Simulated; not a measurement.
# Electron bands of ZrC

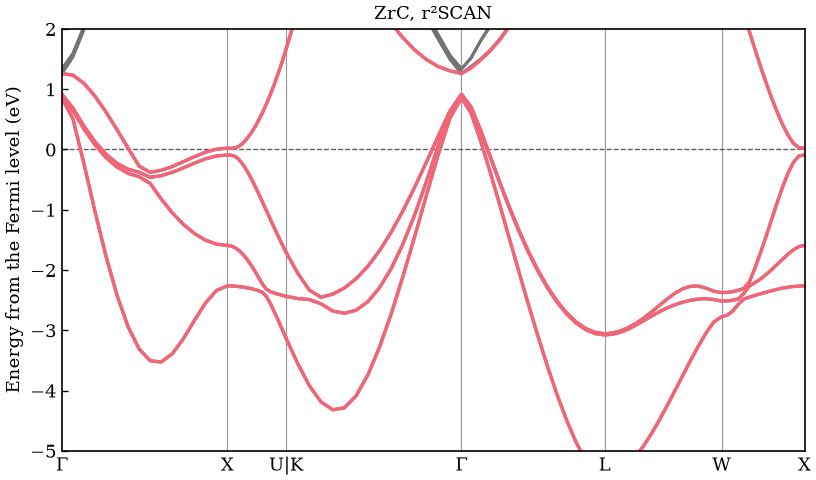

ZrC in the cubic space group Fm3̄m, with a = 4.730 Å. The plot shows bands computed with r²SCAN and spin–orbit coupling (a plane-wave cutoff of 500 eV and 14 × 14 × 14 k-points). Zero is the Fermi level.

Four bands cross the Fermi level on these lines, each for both spins, so there is no gap. The lowest of them runs from −5.42 eV at L to 0.85 eV at Γ. Another, higher up, runs from −3.08 eV at L to 0.92 eV at Γ.

Run time: 67 s on 2 threads of Arm Neoverse V2, shared host (SCF, bands and DOS, r2SCAN, spin-orbit, ZrC, 2 atoms, k-mesh 14×14×14, cutoff 500 eV, dense mesh 24×24×24).
